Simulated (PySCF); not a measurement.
# APF/Stuttgart-RSC (core potential, max memory mb 1860) run of CH2Cl3V (V(CH2)Cl3)

What is the electrostatic solvation energy at fixed shape (IEF-PCM, benzene) of CH2Cl3V (V(CH2)Cl3) at APF/Stuttgart-RSC (core potential, max memory mb 1860)? 

The calculation is run with PySCF 2.14.0.

### 1 The system as given

The species is CH2Cl3V (7 atoms), typed as a singlet with charge 0. As SMILES, `[CH2]=[V]([Cl])([Cl])[Cl]`. Geometry: a GFN2-xTB relaxation, a rough one for these elements and not checked as a minimum.

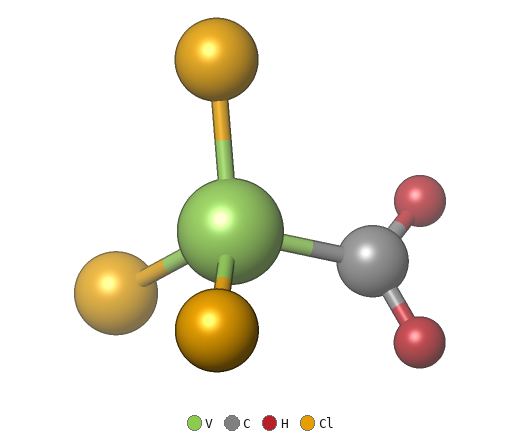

The structure, seen from a chosen angle (vanadium green, carbon grey, hydrogen red, chlorine amber).

### 2 A single-point energy at APF/Stuttgart-RSC (core potential, max memory mb 1860)

File calc.py:

```python
# V(CH2)Cl3
from pyscf import gto, dft

mol = gto.Mole()
mol.atom = '''
V        0.041540       0.074180      -0.721250
C        0.021200       0.030940       1.093830
H       -0.782300       0.448520       1.705380
H        0.796310      -0.442380       1.701660
Cl       1.949490      -0.093580      -1.255250
Cl      -1.067200       1.639990      -1.248000
Cl      -0.959040      -1.657660      -1.276380
'''
mol.charge = 0
mol.ecp = {'V': 'stuttgart-rsc'}
mol.max_memory = 1860
mol.basis = {'default': 'stuttgart-rsc', 'C': '6-31g*', 'H': '6-31g*', 'Cl': '6-31g*'}
mol.verbose = 4
mol.build()

myscf = dft.RKS(mol)
myscf.xc = 'apf'
myscf.max_cycle = 100
myscf.kernel()
if not myscf.converged:
    myscf = myscf.newton().run(myscf.mo_coeff, myscf.mo_occ)

e_final = myscf.e_tot
print('E = %.10f Eh' % e_final)
```

Launch:

```console
$ OMP_NUM_THREADS=1 python calc.py
```

Log:

```text
PySCF version 2.14.0

[INPUT] num. atoms = 7
[INPUT] num. electrons = 72
[INPUT] charge = 0
[INPUT] spin (= nelec alpha-beta = 2S) = 0
[INPUT] symmetry False subgroup None
[INPUT] Mole.unit = angstrom
[INPUT] Symbol           X                Y                Z      unit          X                Y                Z       unit  Magmom
[INPUT]  1 V      0.041540000000   0.074180000000  -0.721250000000 AA    0.078499223214   0.140179883920  -1.362964967343 Bohr   0.0
[INPUT]  2 C      0.021200000000   0.030940000000   1.093830000000 AA    0.040062193841   0.058468126294   2.067039126833 Bohr   0.0
[INPUT]  3 H     -0.782300000000   0.448520000000   1.705380000000 AA   -1.478332747247   0.847579961390   3.222701138311 Bohr   0.0
[INPUT]  4 H      0.796310000000  -0.442380000000   1.701660000000 AA    1.504807810252  -0.835977042985   3.215671357127 Bohr   0.0
[INPUT]  5 Cl     1.949490000000  -0.093580000000  -1.255250000000 AA    3.684002182578  -0.176840570737  -2.372078717860 Bohr   0.0
[INPUT]  6 Cl    -1.067200000000   1.639990000000  -1.248000000000 AA   -2.016715720136   3.099131947025  -2.358378203457 Bohr   0.0
[INPUT]  7 Cl    -0.959040000000  -1.657660000000  -1.276380000000 AA   -1.812322942503  -3.132523407647  -2.412008630872 Bohr   0.0

nuclear repulsion = 412.734278470156
number of shells = 49
number of NR pGTOs = 254
number of NR cGTOs = 115
basis = {'default': 'stuttgart-rsc', 'C': '6-31g*', 'H': '6-31g*', 'Cl': '6-31g*'}
ecp = {'V': 'stuttgart-rsc'}

******** <class 'pyscf.dft.rks.RKS'> ********
method = RKS
initial guess = minao
damping factor = 0
level_shift factor = 0
DIIS = <class 'pyscf.scf.diis.CDIIS'>
diis_start_cycle = 1
diis_space = 8
diis_damp = 0
SCF conv_tol = 1e-09
SCF conv_tol_grad = None
SCF max_cycles = 100
direct_scf = True
direct_scf_tol = 1e-13
XC library pyscf.dft.libxc version 7.0.0
    S. Lehtola, C. Steigemann, M. J.T. Oliveira, and M. A.L. Marques.,  SoftwareX 7, 1–5 (2018)
XC functionals = apf
radial grids:
    Treutler-Ahlrichs [JCP 102, 346 (1995); DOI:10.1063/1.469408] (M4) radial grids

becke partition: Becke, JCP 88, 2547 (1988); DOI:10.1063/1.454033
pruning grids: <function nwchem_prune>
grids dens level: 3
symmetrized grids: False
atomic radii adjust function: <function treutler_atomic_radii_adjust>
small_rho_cutoff = 0
Set gradient conv threshold to 3.16228e-05
Initial guess from minao.
tot grids = 111280
init E= -1477.25386814198
  HOMO = -0.434286305080209  LUMO = -0.422129444191998  gap/eV = 0.33081
cycle= 1 E= -1487.73911943572  delta_E= -10.5  |g|=  4.9  |ddm|= 4.67
  HOMO = 0.0472125594857491  LUMO = 0.0678668744357618  gap/eV = 0.56203
cycle= 2 E= -1458.7600897637  delta_E=   29  |g|= 9.22  |ddm|= 13.3
  HOMO = -0.379990358987072  LUMO = -0.28319252003432  gap/eV = 2.63400
cycle= 3 E= -1491.13789905489  delta_E= -32.4  |g|= 0.657  |ddm|= 12.9
  HOMO = -0.203536821355044  LUMO = -0.090411811251612  gap/eV = 3.07829
cycle= 4 E= -1491.18578222148  delta_E= -0.0479  |g|= 0.515  |ddm|= 1.57
  HOMO = -0.252207375001348  LUMO = -0.119250171251499  gap/eV = 3.61795
cycle= 5 E= -1491.22737925657  delta_E= -0.0416  |g|= 0.292  |ddm|= 0.697
  HOMO = -0.248014071054456  LUMO = -0.124984153391671  gap/eV = 3.34781
cycle= 6 E= -1491.24501173194  delta_E= -0.0176  |g|= 0.0767  |ddm|= 0.196
  HOMO = -0.252820082429466  LUMO = -0.128403458182401  gap/eV = 3.38555
cycle= 7 E= -1491.24583179174  delta_E= -0.00082  |g|= 0.039  |ddm|= 0.0602
  HOMO = -0.252610107889758  LUMO = -0.129949068523104  gap/eV = 3.33778
cycle= 8 E= -1491.24611149622  delta_E= -0.00028  |g|= 0.0128  |ddm|= 0.0364
  HOMO = -0.252534990381761  LUMO = -0.129047458779201  gap/eV = 3.36027
cycle= 9 E= -1491.24616005649  delta_E= -4.86e-05  |g|= 0.00243  |ddm|= 0.0161
  HOMO = -0.252372227130017  LUMO = -0.128865054233369  gap/eV = 3.36080
cycle= 10 E= -1491.24616270375  delta_E= -2.65e-06  |g|= 0.00133  |ddm|= 0.00464
  HOMO = -0.252406950339214  LUMO = -0.128888392827736  gap/eV = 3.36111
cycle= 11 E= -1491.24616367184  delta_E= -9.68e-07  |g|= 0.000164  |ddm|= 0.00425
  HOMO = -0.252412754870051  LUMO = -0.128887751609206  gap/eV = 3.36129
cycle= 12 E= -1491.24616369446  delta_E= -2.26e-08  |g|= 6.2e-05  |ddm|= 0.000638
  HOMO = -0.252406834301837  LUMO = -0.128886398288528  gap/eV = 3.36116
cycle= 13 E= -1491.24616369633  delta_E= -1.86e-09  |g|= 1.75e-05  |ddm|= 0.000148
  HOMO = -0.252406233556897  LUMO = -0.128887914914006  gap/eV = 3.36110
cycle= 14 E= -1491.24616369646  delta_E= -1.33e-10  |g|= 1.35e-05  |ddm|= 5.03e-05
  HOMO = -0.252405233939662  LUMO = -0.128885165745741  gap/eV = 3.36115
Extra cycle  E= -1491.24616369588  delta_E= 5.81e-10  |g|= 5.78e-05  |ddm|= 5.05e-05
converged SCF energy = -1491.24616369588
E = -1491.2461636959 Eh
```

Wall time 42 s (1 thread of AMD EPYC (Zen 3), shared host); peak memory 0.61 GiB.

### 3 The energy at APF/Stuttgart-RSC (core potential, IEF-PCM benzene, max memory mb 1860)

File job.py:

```python
from pyscf import gto, dft, solvent

molecule = gto.M(
    atom='''
V    0.041540   0.074180  -0.721250
C    0.021200   0.030940   1.093830
H   -0.782300   0.448520   1.705380
H    0.796310  -0.442380   1.701660
Cl   1.949490  -0.093580  -1.255250
Cl  -1.067200   1.639990  -1.248000
Cl  -0.959040  -1.657660  -1.276380
''',
    spin=0,
    basis={'default': 'stuttgart-rsc', 'C': '6-31g*', 'H': '6-31g*', 'Cl': '6-31g*'},
    ecp={'V': 'stuttgart-rsc'},
    charge=0,
    max_memory=1860,
    verbose=4,
)

mf = dft.RKS(molecule, xc='apf')
mf = mf.PCM()
mf.with_solvent.method = 'IEF-PCM'
mf.with_solvent.eps = 2.2706  # benzene
mf.max_cycle = 100
mf.kernel()
if not mf.converged:
    mf = mf.newton().run(mf.mo_coeff, mf.mo_occ)

e_final = mf.e_tot
print('E = %.10f Eh' % e_final)
```

Launch:

```console
$ OMP_NUM_THREADS=1 python job.py
```

Log:

```text
PySCF version 2.14.0

[INPUT] num. atoms = 7
[INPUT] num. electrons = 72
[INPUT] charge = 0
[INPUT] spin (= nelec alpha-beta = 2S) = 0
[INPUT] symmetry False subgroup None
[INPUT] Mole.unit = angstrom
[INPUT] Symbol           X                Y                Z      unit          X                Y                Z       unit  Magmom
[INPUT]  1 V      0.041540000000   0.074180000000  -0.721250000000 AA    0.078499223214   0.140179883920  -1.362964967343 Bohr   0.0
[INPUT]  2 C      0.021200000000   0.030940000000   1.093830000000 AA    0.040062193841   0.058468126294   2.067039126833 Bohr   0.0
[INPUT]  3 H     -0.782300000000   0.448520000000   1.705380000000 AA   -1.478332747247   0.847579961390   3.222701138311 Bohr   0.0
[INPUT]  4 H      0.796310000000  -0.442380000000   1.701660000000 AA    1.504807810252  -0.835977042985   3.215671357127 Bohr   0.0
[INPUT]  5 Cl     1.949490000000  -0.093580000000  -1.255250000000 AA    3.684002182578  -0.176840570737  -2.372078717860 Bohr   0.0
[INPUT]  6 Cl    -1.067200000000   1.639990000000  -1.248000000000 AA   -2.016715720136   3.099131947025  -2.358378203457 Bohr   0.0
[INPUT]  7 Cl    -0.959040000000  -1.657660000000  -1.276380000000 AA   -1.812322942503  -3.132523407647  -2.412008630872 Bohr   0.0

[... 45 lines left out ...]
Solvent Energy = -0.00523868236270649
[... 7 lines left out ...]
Solvent Energy = -0.530979959215988
[... 7 lines left out ...]
Solvent Energy = -0.00928937255406822
[... 7 lines left out ...]
Solvent Energy = -0.00167760369549085
[... 7 lines left out ...]
Solvent Energy = -0.00169158301806378
[... 7 lines left out ...]
Solvent Energy = -0.00169809140799387
[... 7 lines left out ...]
Solvent Energy = -0.00169898693540791
[... 7 lines left out ...]
Solvent Energy = -0.0016990107521367
[... 5 lines left out ...]
converged SCF energy = -1491.24771201458
E = -1491.2477120146 Eh
```

Wall time 2.4 min (1 thread of AMD EPYC (Zen 3), shared host); peak memory 0.7 GiB.

### 4 Outcome

At APF/Stuttgart-RSC (core potential, max memory mb 1860):

```
                                        quantity           value
                         gas phase: total energy  -1491.24616 Eh
                        gas phase: dipole moment          1.74 D
                          gas phase: HOMO energy        -6.87 eV
                          gas phase: LUMO energy        -3.51 eV
                        gas phase: HOMO–LUMO gap         3.36 eV
                  IEF-PCM, benzene: total energy  -1491.24771 Eh
                 IEF-PCM, benzene: dipole moment          2.07 D
                   IEF-PCM, benzene: HOMO energy        -6.82 eV
                   IEF-PCM, benzene: LUMO energy        -3.44 eV
                 IEF-PCM, benzene: HOMO–LUMO gap         3.38 eV
    IEF-PCM, benzene: solvent term in the energy     -4.5 kJ/mol
energy change from gas to solvent at fixed shape       -0.042 eV
```

In words: The solvent model (IEF-PCM, benzene) lowers the energy by 0.04 eV (−4.1 kJ/mol) at the same shape. It holds the electrostatic part alone, without cavity or dispersion terms. Mulliken charges (gas phase) run from -0.47 on C2 to +0.23 on H3. Mulliken charges (IEF-PCM, benzene) run from -0.48 on C2 to +0.25 on H3; they depend strongly on the basis.
